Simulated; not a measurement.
# F on Si (111), part 3 of 4

Aim: for Si, adsorb F from several starts and take the binding apart.

DFT PBE+D3(BJ), scalar-relativistic, plane waves, PAW. The steps go on from the part before.

## Step 4: The lowest end once more, with its density

input.yaml reads:

```yaml
crystal:
  lattice:
    - [7.6671877233, 0.0, 0.0]
    - [-3.8335938617, 6.639979344, 0.0]
    - [0.0, 0.0, 24.9771453509]
  atoms:
    - { symbol: Si, position: [0.6666666667, 0.3333333333, 0.3853322654] }
    - { symbol: Si, position: [0.6666666667, 0.8333333333, 0.3853322654] }
    - { symbol: Si, position: [0.1666666667, 0.3333333333, 0.3853322654] }
    - { symbol: Si, position: [0.1666666667, 0.8333333333, 0.3853322654] }
    - { symbol: Si, position: [0.5, 0.5, 0.4166620694], spin: -0.14 }
    - { symbol: Si, position: [0.5, 0.0, 0.4166620694] }
    - { symbol: Si, position: [0.0, 0.5, 0.4166620694] }
    - { symbol: Si, position: [0.0, 0.0, 0.4166620694] }
    - { symbol: Si, position: [-0.0004490168, 0.4991019665, 0.5097555546] }
    - { symbol: Si, position: [-0.0004490168, 0.0004490168, 0.5097555546] }
    - { symbol: Si, position: [0.5, 0.5, 0.5615875214] }
    - { symbol: Si, position: [0.5008980335, 0.0004490168, 0.5097555546] }
    - { symbol: Si, position: [0.8497509656, 0.6748754828, 0.5459968124] }
    - { symbol: Si, position: [0.8333333333, 0.1666666667, 0.541058819] }
    - { symbol: Si, position: [0.3251245172, 0.6748754828, 0.5459968124] }
    - { symbol: Si, position: [0.3251245172, 0.1502490344, 0.5459968124] }
    - { symbol: F, position: [0.6721188567, 0.3278811433, 0.3205278911] }
    - { symbol: F, position: [0.6721188567, 0.8442377134, 0.3205278911] }
    - { symbol: F, position: [0.1557622866, 0.3278811433, 0.3205278911] }
    - { symbol: F, position: [0.1666666667, 0.8333333333, 0.3206401545] }
    - { symbol: H, position: [0.9247126067, 0.7123563034, 0.6028793916] }
    - { symbol: H, position: [0.8333333333, 0.1666666667, 0.6011325285] }
    - { symbol: H, position: [0.2876436966, 0.7123563034, 0.6028793916] }
    - { symbol: H, position: [0.2876436966, 0.0752873933, 0.6028793916] }
    - { symbol: F, position: [0.5, 0.5, 0.627641524] }
basis:
  ecutwfc: 420
kpoints:
  mp_grid: { grid: [3, 3, 1] }
hamiltonian:
  xc: pbe
  dispersion: d3bj
scf:
  occupations: { method: gaussian, width: 0.05 }
output:
  forces: true
  eigenvalues: true
  populations: true
  write_density: true
  volumetric_format: npy
magnetization:
  spin_polarized: true
efield:
  axis: 3
  dipole_correction: true
  ramp_width: 0.04
```

Started as:

```
$ dft run input.yaml --threads 4 --pin off --max-ram 10240MiB --backend cpu --events-out ev --progress --plain --runs-dir out
```

The program printed:

```text
Warning: RAYON_NUM_THREADS=4 ignored (pool sized by the plan → 4); use --threads N
Engine: dft, x86_64-unknown-linux-gnu
Pseudopotentials: kind: paw
Pseudopotential: Si, paw, valence charge 4, recommended cutoff 420 eV (normal), Si.paw
Pseudopotential: F, paw, valence charge 7, recommended cutoff 420 eV (normal), F.paw
Pseudopotential: H, paw, valence charge 1, recommended cutoff 420 eV (normal), H.paw
Functional definition: PBE
  parameter kappa = 0.804
  parameter beta = 0.06672455060314922
  exchange = pbe_x(kappa = kappa, mu = beta*pi^2/3)
  correlation = pbe_c(beta = beta)
Crystal: 25 atoms, lattice volume = 1271.586 Å³
Basis set: ecut = 420 eV, 24845 PW (Γ), exchange–correlation on 108×108×360 points (8 copies of the dense FFT grid, shifted against one another)
Bands: 77, of which v1, the nominal top of the filled ones, is band 52 counted from 1 (51 counted from 0)
Symmetry: 6 space group operations
k-points: 3 of 9 (time reversal used)
Non-local potential: Si, projectors of the file, l = 0: 2, l = 1: 2, l = 2: 2
Non-local potential: F, projectors of the file, l = 0: 2, l = 1: 2, l = 2: 1
Non-local potential: H, projectors of the file, l = 0: 2, l = 1: 1
PAW form: soft (Blöchl's): semilocal exchange-correlation on the pseudo side does not see the compensation charge
PAW one-centre angular grid: Si, 110 points (default); XC on 64 Gauss nodes
PAW one-centre angular grid: F, 110 points (default); XC on 64 Gauss nodes
PAW one-centre angular grid: H, 110 points (default); XC on 64 Gauss nodes
Initial density: superposition of atomic densities (neutral atoms: chi_scale 0, normalization atom)
Starting moments: Σ|m| = 0.14 μB on 1 of 25 sites
Initial wavefunctions: pseudopotential atomic-orbital guess
Functional: x = pbe(κ = 0.804, μ = 0.2195149727645171), c = pbe(β = 0.06672455060314922)
SCF iter   1: F=—  HF=-14288.649935 eV  |F-HF|=—  |Δ(HF+E_count)|=         —  Δρ=2.06e-2 (↑2.05e-2 ↓2.06e-2)  dr2=1.91e1  dr2_m=1.33e-2  M=-0.548 μB ∫|m|=0.550 μB  β_m=1.00  ethr=3.10e-3  p=-0.000 e·Å  D=-2.95e-7 V/Å  ΔV_dip=0.00 eV  dr2_dipole=7.92e-3  V_vac-E_F(+/−)=7.03/7.03 eV  ⟨swp⟩=9.0  Hψ=2664  notcnv=0  defer=25
efield: sawtooth ramp at fractional position 0.9541 (placed from the atoms, in the widest stretch of the axis that holds none; the zero of the levels goes with the place), width 0.0400; the density the first Hamiltonian is built on has a dipole p = -0.000 e·Å; the dipole correction subtracts the counter field D = -2.95e-7 V/Å, which shifts the + side's vacuum level by +0.00 eV against the − side's; the planar-averaged density in the ramp window peaks in size at 4.0e-7 e/Å³
preconditioner: auto → LDOS  [metal: Δε(μ)=0.009 eV  Ē_g=9.487 eV  σ=0.050 eV  W_gap=0.10  n_scr=122 (ndim 8)  ℏωp=10.0 eV  f_vac=0.609  D(μ)=15.78/eV (n_scr^D=64)]
spin=Collinear: LDOS preconditioning applied to the charge; magnetization (m = ρ↑ − ρ↓) channel mixes plain (no charge-response kernel on spin).
SCF iter   2: F=—  HF=-14285.744996 eV  |F-HF|=—  |Δ(HF+E_count)|=    2.90e0  Δρ=1.34e-2 (↑1.34e-2 ↓1.34e-2)  dr2=9.30e0  dr2_m=1.68e-2  M=-0.990 μB ∫|m|=1.003 μB  β_m=1.00  ethr=3.10e-3  p=0.072 e·Å  D=1.03e-2 V/Å  ΔV_dip=-0.26 eV  dr2_dipole=1.21e-2  V_vac-E_F(+/−)=6.38/6.63 eV  ⟨swp⟩=2.2  Hψ=853  notcnv=0  defer=120  κ⁻¹=1.0e0(r=1)
preconditioner: auto → Resta (q_TF=auto, 1.795 Å⁻¹)  ε∞=2.2  [insulator: Δε(μ)=0.083 eV  Ē_g=9.253 eV  σ=0.050 eV  W_gap=0.76  n_scr=122 (ndim 8)  ℏωp=10.0 eV  f_vac=0.615  D(μ)=3.76/eV (n_scr^D=4)  ε∞_Penn≈2.2  vacuum switching on, ρ_ref=6.2e-3 e/Å³]
spin=Collinear: Resta preconditioning applied to the charge; magnetization (m = ρ↑ − ρ↓) channel mixes plain (no charge-response kernel on spin).
SCF iter   3: F=—  HF=-14283.545583 eV  |F-HF|=—  |Δ(HF+E_count)|=    2.20e0  Δρ=4.91e-3 (↑4.91e-3 ↓4.79e-3)  dr2=8.57e-1  dr2_m=5.28e-3  M=-0.556 μB ∫|m|=0.648 μB  β_m=0.30  ethr=3.10e-3  p=0.234 e·Å  D=3.34e-2 V/Å  ΔV_dip=-0.83 eV  dr2_dipole=1.42e-3  V_vac-E_F(+/−)=5.82/6.66 eV  ⟨swp⟩=2.8  Hψ=896  notcnv=0  defer=120  κ⁻¹=1.5e-1(r=2)
SCF iter   4: F=—  HF=-14283.488617 eV  |F-HF|=—  |Δ(HF+E_count)|=   5.70e-2  Δρ=2.97e-3 (↑2.97e-3 ↓2.87e-3)  dr2=2.80e-1  dr2_m=2.81e-3  M=-0.556 μB ∫|m|=0.637 μB  β_m=0.30  ethr=8.32e-4  p=0.230 e·Å  D=3.27e-2 V/Å  ΔV_dip=-0.82 eV  dr2_dipole=4.67e-3  V_vac-E_F(+/−)=5.82/6.64 eV  ⟨swp⟩=1.7  Hψ=511  notcnv=0  defer=120  κ⁻¹=2.3e-2(r=3)
SCF iter   5: F=—  HF=-14283.520474 eV  |F-HF|=—  |Δ(HF+E_count)|=   3.19e-2  Δρ=1.34e-3 (↑1.34e-3 ↓1.27e-3)  dr2=5.39e-2  dr2_m=1.69e-3  M=-0.556 μB ∫|m|=0.630 μB  β_m=0.30  ethr=2.72e-4  p=0.302 e·Å  D=4.29e-2 V/Å  ΔV_dip=-1.07 eV  dr2_dipole=3.13e-4  V_vac-E_F(+/−)=5.65/6.72 eV  ⟨swp⟩=3.2  Hψ=645  notcnv=0  defer=120  κ⁻¹=9.3e-3(r=4)
SCF iter   6: F=—  HF=-14283.552463 eV  |F-HF|=—  |Δ(HF+E_count)|=   3.20e-2  Δρ=6.26e-4 (↑6.26e-4 ↓5.82e-4)  dr2=9.33e-3  dr2_m=9.81e-4  M=-0.556 μB ∫|m|=0.624 μB  β_m=0.30  ethr=5.23e-5  p=0.310 e·Å  D=4.41e-2 V/Å  ΔV_dip=-1.10 eV  dr2_dipole=1.70e-4  V_vac-E_F(+/−)=5.66/6.76 eV  ⟨swp⟩=3.0  Hψ=707  notcnv=0  defer=120  κ⁻¹=8.3e-4(r=5)
SCF iter   7: F=—  HF=-14283.567604 eV  |F-HF|=—  |Δ(HF+E_count)|=   1.51e-2  Δρ=3.09e-4 (↑3.09e-4 ↓3.01e-4)  dr2=1.58e-3  dr2_m=5.71e-4  M=-0.556 μB ∫|m|=0.621 μB  β_m=1.20  ethr=9.05e-6  p=0.322 e·Å  D=4.59e-2 V/Å  ΔV_dip=-1.15 eV  dr2_dipole=5.09e-6  V_vac-E_F(+/−)=5.68/6.82 eV  ⟨swp⟩=2.0  Hψ=563  notcnv=0  defer=120
Mixer restart at iter 7: flushing history
spin-set hold released at iteration 7 (site moments contracting): the magnetisation degrees of freedom join the quasi-Newton model from the next iteration; the mixer history was flushed
SCF iter   8: F=—  HF=-14283.570812 eV  |F-HF|=—  |Δ(HF+E_count)|=   3.21e-3  Δρ=1.61e-4 (↑1.61e-4 ↓1.50e-4)  dr2=8.11e-4  dr2_m=1.26e-5  M=-0.556 μB ∫|m|=0.610 μB  β_m=1.20  ethr=1.54e-6  p=0.321 e·Å  D=4.57e-2 V/Å  ΔV_dip=-1.14 eV  dr2_dipole=2.23e-6  V_vac-E_F(+/−)=5.73/6.87 eV  ⟨swp⟩=2.8  Hψ=684  notcnv=0  defer=120  κ⁻¹=1.0e0(r=1)
density mixer auto → broyden: no gap read (density of states about μ 0.32 of a free-electron gas's, 122 screened modes)
SCF iter   9: F=—  HF=-14283.571719 eV  |F-HF|=—  |Δ(HF+E_count)|=   9.07e-4  Δρ=9.75e-5 (↑9.47e-5 ↓9.75e-5)  dr2=3.42e-4  dr2_m=1.97e-6  M=-0.556 μB ∫|m|=0.609 μB  β_m=1.20  ethr=7.87e-7  p=0.323 e·Å  D=4.59e-2 V/Å  ΔV_dip=-1.15 eV  dr2_dipole=3.96e-7  V_vac-E_F(+/−)=5.73/6.88 eV  ⟨swp⟩=2.5  Hψ=580  notcnv=0  defer=120  κ⁻¹=1.8e-1(r=2)
SCF iter  10: F=—  HF=-14283.572430 eV  |F-HF|=—  |Δ(HF+E_count)|=   7.11e-4  Δρ=2.93e-5 (↑2.72e-5 ↓2.93e-5)  dr2=4.13e-5  dr2_m=9.53e-7  M=-0.556 μB ∫|m|=0.609 μB  β_m=1.20  ethr=3.32e-7  p=0.323 e·Å  D=4.59e-2 V/Å  ΔV_dip=-1.15 eV  dr2_dipole=1.47e-6  V_vac-E_F(+/−)=5.73/6.88 eV  ⟨swp⟩=2.0  Hψ=614  notcnv=0  defer=120  κ⁻¹=5.7e-2(r=3)
SCF iter  11: F=—  HF=-14283.572399 eV  |F-HF|=—  |Δ(HF+E_count)|=   3.13e-5  Δρ=1.29e-5 (↑1.25e-5 ↓1.29e-5)  dr2=1.06e-5  dr2_m=3.61e-8  M=-0.556 μB ∫|m|=0.609 μB  β_m=1.20  ethr=4.01e-8  p=0.323 e·Å  D=4.60e-2 V/Å  ΔV_dip=-1.15 eV  dr2_dipole=9.28e-9  V_vac-E_F(+/−)=5.73/6.88 eV  ⟨swp⟩=2.0  Hψ=620  notcnv=0  defer=120  κ⁻¹=8.7e-3(r=4)
SCF iter  12: F=—  HF=-14283.572408 eV  |F-HF|=—  |Δ(HF+E_count)|=   8.84e-6  Δρ=7.19e-6 (↑7.19e-6 ↓6.58e-6)  dr2=2.64e-6  dr2_m=3.58e-8  M=-0.556 μB ∫|m|=0.609 μB  β_m=1.20  ethr=1.03e-8  p=0.323 e·Å  D=4.60e-2 V/Å  ΔV_dip=-1.15 eV  dr2_dipole=2.58e-8  V_vac-E_F(+/−)=5.73/6.88 eV  ⟨swp⟩=2.0  Hψ=553  notcnv=0  defer=120  κ⁻¹=2.5e-3(r=5)
SCF iter  13: F=—  HF=-14283.572415 eV  |F-HF|=—  |Δ(HF+E_count)|=   7.27e-6  Δρ=2.52e-6 (↑2.37e-6 ↓2.52e-6)  dr2=2.81e-7  dr2_m=4.20e-9  M=-0.556 μB ∫|m|=0.609 μB  β_m=1.20  ethr=2.57e-9  p=0.324 e·Å  D=4.61e-2 V/Å  ΔV_dip=-1.15 eV  dr2_dipole=1.49e-9  V_vac-E_F(+/−)=5.73/6.88 eV  ⟨swp⟩=2.0  Hψ=620  notcnv=0  defer=120  κ⁻¹=3.7e-4(r=6)
SCF iter  14: F=—  HF=-14283.572417 eV  |F-HF|=—  |Δ(HF+E_count)|=   2.09e-6  Δρ=1.30e-6 (↑1.30e-6 ↓1.25e-6)  dr2=5.91e-8  dr2_m=6.85e-10  M=-0.556 μB ∫|m|=0.609 μB  β_m=1.20  ethr=9.71e-11  p=0.324 e·Å  D=4.61e-2 V/Å  ΔV_dip=-1.15 eV  dr2_dipole=9.87e-11  V_vac-E_F(+/−)=5.73/6.88 eV  ⟨swp⟩=18.8  Hψ=3403  notcnv=0  κ⁻¹=5.8e-5(r=7)
SCF iter  15: F=-14283.572418 eV  HF=-14283.572418 eV  |F-HF|=2.25e-7  |Δ(HF+E_count)|=   8.03e-7  Δρ=5.61e-7 (↑5.61e-7 ↓5.56e-7)  dr2=1.06e-8  dr2_m=8.99e-11  M=-0.556 μB ∫|m|=0.609 μB  ethr=5.73e-11  p=0.324 e·Å  D=4.61e-2 V/Å  ΔV_dip=-1.15 eV  dr2_dipole=2.12e-11  V_vac-E_F(+/−)=5.73/6.88 eV  ⟨swp⟩=7.2  Hψ=1313  notcnv=0
SCF 1 converged in 15 iterations: F = -14283.572418 eV  dr2 = 1.06e-8
this state was not tested for a lower state beside it, because the mixer in use, unlike msr1, does not test its closes by its own steps (another_mixer; see scf.mixing.algorithm and scf.lower_state_search)
SCF converged after 15 iterations
Magnetization: -0.5556 μB (51.2222 up, 51.7778 down)
Absolute magnetization: 0.6105 μB (∫|ρ↑−ρ↓|, with the PAW one-centre terms)
Spin contamination: 0.0038 ħ² per cell (⟨S²⟩ above its minimum at these occupations)
Per-site moments (μB) at R_I (Å): [(-0.0015458326953921113, 0.6683518390305536), (-0.001545832695392097, 0.6683518390305537), (-0.0015458326953921237, 0.6683518390305536), (-0.00017675181460195856, 0.66652750601491), (-0.12989434318827006, 0.9683797240901603), (4.666565908388302e-5, 0.9591520772262367), (4.6665659083798003e-5, 0.9591520772262367), (4.6665659083839915e-5, 0.9591520772262367), (-0.0016969988921563706, 0.9591520772262367), (-0.0016969988921563353, 0.9591520772262367), (-0.001615682144765117, 0.6805591748789316), (-0.0016969988921563498, 0.9591520772262367), (-0.0005420741701903259, 0.6209900082949528), (0.00010924402259795092, 0.6189437817540628), (-0.0005420741701903184, 0.6209900082949529), (-0.000542074170190323, 0.6209900082949529), (-0.009589162906200656, 0.6683518390305536), (-0.009589162906200635, 0.6683518390305537), (-0.009589162906200628, 0.6683518390305536), (-0.0001228774841351198, 0.66652750601491), (-0.003603196622870007, 0.6209900082949528), (-0.00021298034028099022, 0.6189437817540628), (-0.003603196622869998, 0.6209900082949529), (-0.0036031966228700306, 0.6209900082949529), (-0.004035287888710453, 0.6805591748789316)]
Free energy (F): -14283.572418 eV
Harris-Foulkes:  -14283.572418 eV  (|F-HF|=2.25e-7)
Internal energy: -14283.559387 eV  (E = F + TS)
E sigma→0 (E₀):  -14283.565903 eV
Entropy (-TS):   -0.013031 eV (-0.521 meV/atom)
Fermi energy:    -2.785602 eV
Dipole field:    D = 0.046053 V/Å  (p = 0.323622 e·Å, saw-weighted, corrected)
Work function:   Φ+ = 5.7325 eV   Φ− = 6.8828 eV
Levels:          The Fermi level and band energies are counted from a zero that moves with the ramp; work functions are not
--- Per-component energies (eV) ---
  E_band       = -980.682757
  E_kinetic    = 1735.142227
  E_local      = -36926.685615  (includes V_loc(G=0)·N_el)
  E_nonlocal   = 786.091467
  E_hartree    = 17547.198867
  E_xc         = -1314.539370
  E_vxc        = -1300.740155  (∫ρ·V_xc dr)
  E_paw        = -9209.234949  (= ΣΔE_a)
  E_vpaw       = -372.522325  (= ΣTr[D̂ρ^β])
  E_aug_tail   = 0.005570  (compensation charges beyond the density's cutoff)
  E_efield     = 0.007452  (sawtooth field / dipole correction)
  E_vefield    = 3.627157  (∫n·V_field dr)
  E_ewald      = 13102.401085
  E_disp       = -3.946120  (pairwise vdW)
  E_smearing   = -0.013031  (= −TS)
  E_closure    = -0.000000  (closes the sum)
  Σ components = -14283.572418   (vs F -14283.572418, Δ=0.00e0)
--- Forces (eV/Å), atoms counted from 1 ---
  atom   1  Si    -0.13522894     0.07807446    -0.08413091
  atom   2  Si     0.00000000    -0.15614893    -0.08413091
  atom   3  Si     0.13522894     0.07807446    -0.08413091
  atom   4  Si    -0.00000000     0.00000000    -0.00426436
  atom   5  Si     0.00000000    -0.00000000     0.35995641
  atom   6  Si     0.03380225     0.01951574    -0.03443530
  atom   7  Si     0.00000000    -0.03903148    -0.03443530
  atom   8  Si    -0.03380225     0.01951574    -0.03443530
  atom   9  Si    -0.00000000     0.00060103    -0.00232421
  atom  10  Si     0.00052051    -0.00030052    -0.00232421
  atom  11  Si    -0.00000000     0.00000000     0.00453605
  atom  12  Si    -0.00052051    -0.00030052    -0.00232421
  atom  13  Si     0.00354589     0.00204722     0.00388442
  atom  14  Si     0.00000000    -0.00000000     0.00301445
  atom  15  Si    -0.00354589     0.00204722     0.00388442
  atom  16  Si     0.00000000    -0.00409444     0.00388442
  atom  17  F     -0.00049878     0.00028797     0.00041546
  atom  18  F      0.00000000    -0.00057595     0.00041546
  atom  19  F      0.00049878     0.00028797     0.00041546
  atom  20  F     -0.00000000     0.00000000    -0.00048452
  atom  21  H     -0.00135073    -0.00077984    -0.00416604
  atom  22  H      0.00000000    -0.00000000     0.00070214
  atom  23  H      0.00135073    -0.00077984    -0.00416604
  atom  24  H     -0.00000000     0.00155969    -0.00416604
  atom  25  F     -0.00000000     0.00000000    -0.00124283
  max |Σ_I F_I| component: 5.24e-5 eV/Å
--- Band table (eV; the first three rows and the last of 6) ---
  k-point 0 ↑: bands = ["-27.0465", "-26.8944", "-26.8756", "-26.8756", "-26.7153", "-13.8092", "-12.8434", "-11.8223", "-11.8223", "-11.4180", "-11.2205", "-11.0462", "-11.0462", "-10.2202", "-10.1740", "-10.1740", "-9.8835", "-9.4171", "-9.2984", "-9.2984", "-8.3569", "-8.1790", "-8.1790", "-8.1010", "-7.7582", "-7.7399", "-7.7399", "-7.6835", "-7.5565", "-7.5565", "-7.5114", "-7.5114", "-7.5068", "-7.5068", "-7.3379", "-6.1469", "-5.8757", "-5.8757", "-4.9853", "-4.7789", "-4.7789", "-4.6316", "-4.5776", "-4.5776", "-3.8987", "-3.8987", "-3.7457", "-3.1962", "-3.1962", "-2.8214", "-2.5975", "-2.5975", "-1.3842", "-1.0760", "-1.0760", "-0.6172", "-0.5920", "-0.3135", "-0.3135", "-0.2680", "-0.1449", "-0.1449", "-0.0369", "0.8042", "0.8042", "0.8370", "1.1022", "1.1022", "1.2839", "1.2839", "1.3437", "2.3142", "2.5147", "3.0648", "3.0648", "3.3091", "3.3154"]
[... 3 lines left out ...]
--- Löwdin populations: 25 sites ---
  site symbol       q [e]    m [muB]
     0     Si      3.2935    -0.0096
     1     Si      3.2935    -0.0096
     2     Si      3.2935    -0.0096
     3     Si      3.2717    -0.0002
     4     Si      4.2002    -0.4311
     5     Si      4.0810     0.0006
     6     Si      4.0810     0.0006
     7     Si      4.0810     0.0006
     8     Si      3.9738    -0.0024
     9     Si      3.9738    -0.0024
    10     Si      3.3700    -0.0151
    11     Si      3.9738    -0.0024
    12     Si      3.8949    -0.0030
    13     Si      3.8410     0.0016
    14     Si      3.8949    -0.0030
    15     Si      3.8949    -0.0030
    16      F      7.4375    -0.0109
    17      F      7.4375    -0.0109
    18      F      7.4375    -0.0109
    19      F      7.4335    -0.0001
    20      H      1.0249    -0.0062
    21      H      1.0215    -0.0004
    22      H      1.0249    -0.0062
    23      H      1.0249    -0.0062
    24      F      7.4727    -0.0051
  spilling = 0.012354 (of n_electrons = 103.000000)
```

Run time: 24 s. Hardware: 4 threads of Intel Xeon Platinum 8375C at 2.90GHz (Ice Lake), shared host; peak memory 2.5 GiB.

This gives work function 5.73 eV (top face), 6.88 eV (bottom face); dipole along +c 0.324 e·Å per cell.

By site:

```csv
atom,moment in the atom's sphere (μB),Löwdin electrons
Si1,0.00,3.29
Si2,0.00,3.29
Si3,0.00,3.29
Si4,0.00,3.27
Si5,-0.13,4.20
Si6,0.00,4.08
Si7,0.00,4.08
Si8,0.00,4.08
Si9,0.00,3.97
Si10,0.00,3.97
Si11,0.00,3.37
Si12,0.00,3.97
Si13,0.00,3.89
Si14,0.00,3.84
Si15,0.00,3.89
Si16,0.00,3.89
F17,-0.01,7.44
F18,-0.01,7.44
F19,-0.01,7.44
F20,0.00,7.43
H21,0.00,1.02
H22,0.00,1.02
H23,0.00,1.02
H24,0.00,1.02
F25,0.00,7.47
```

The Löwdin counts miss 1.27 of the 103 electrons, which the atomic orbitals do not span, so they are no charges.

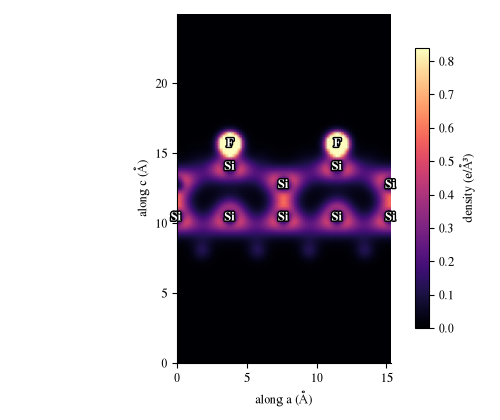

Density in a lattice plane of the grid's cell (edges 7.67 and 24.98 Å, at 0.499 of the third edge), which holds Si and F. Only atoms in the plane are labelled; the density scale stops at 0.84 e/Å³. It is the smooth density of the valence electrons, not physical close to the nuclei.

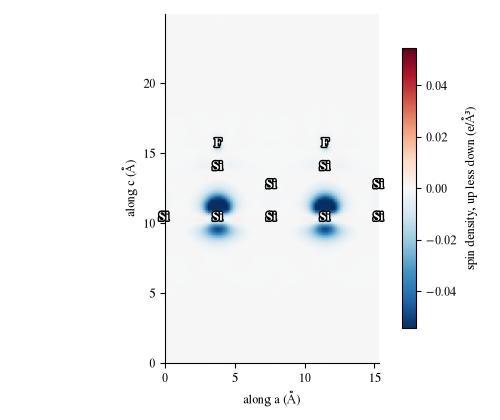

Spin density in a lattice plane of the grid's cell (edges 7.67 and 24.98 Å, at 0.499 of the third edge), which holds Si and F.

(Part 3 of 4 ends here.)
